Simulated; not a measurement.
# Tl₂S seen along its three axes

Tl₂S in the trigonal space group P3, with a = 7.124 Å and c = 6.267 Å. This is the relaxed structure, by r²SCAN.

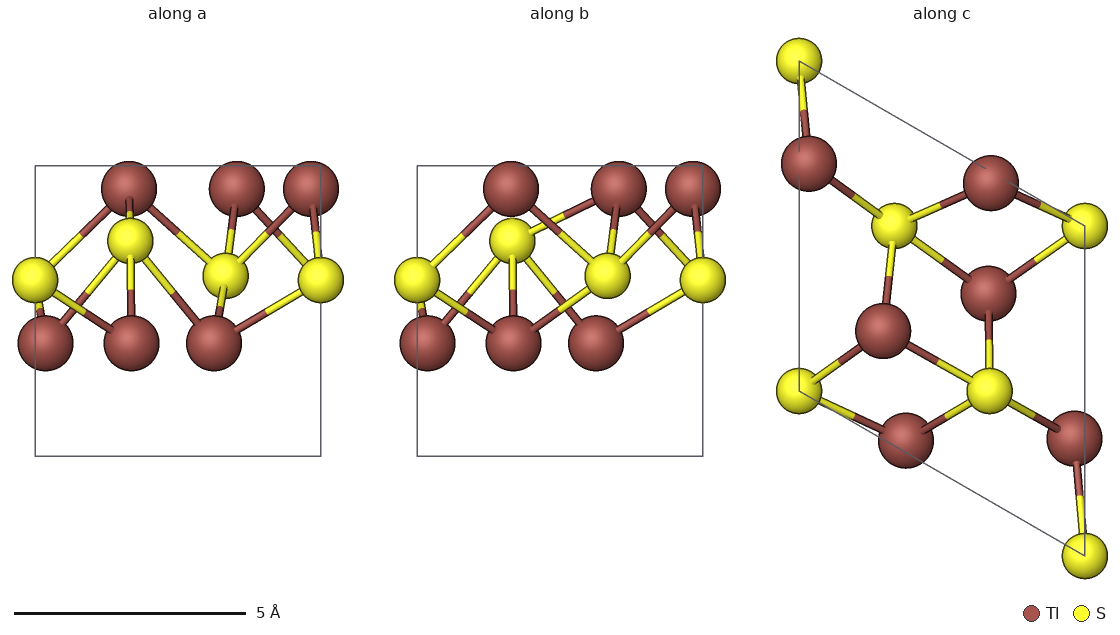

Down c the outline of the cell is a rhombus with angles of 60° and 120°, 7.12 Å on a side. The other two views show the cell's height c = 6.27 Å.

The run says nothing on whether this crystal structure is the stable one.

Run time: 12 min on 4 threads of Arm Neoverse N1, shared host (cell relaxation, r2SCAN, Tl2S, 27 atoms, k-mesh 3×3×3, cutoff 500 eV).
